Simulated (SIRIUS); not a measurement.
```
CELL_PARAMETERS angstrom
3.61500 0.00000 0.00000
0.00000 3.61500 0.00000
0.00000 0.00000 3.61500
ATOMIC_POSITIONS crystal
Cu 0.00000 0.00000 0.00000
Cu 0.50000 0.50000 0.00000
Cu 0.50000 0.00000 0.50000
Cu 0.00000 0.50000 0.50000
```

Space group Fm-3m.

Level of theory: Kohn-Sham DFT of a periodic cell, PBE, all-electron FP-LAPW in SIRIUS 7.12.0.

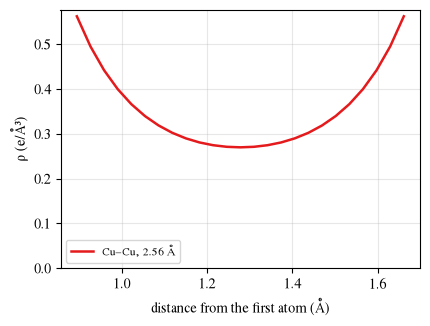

Cu. Total electron density along straight lines between neighbouring atoms. The curves leave out the atomic cores.

The calculation treats all electrons.

Q: What can be read from the curves?

A: Cu–Cu (2.56 Å): the density is about 0.27 e/Å³ at the midpoint.

The PBE band structure behind this took 20 s of wall time on one thread of Arm Neoverse V2. The host was shared, so the time is rough.
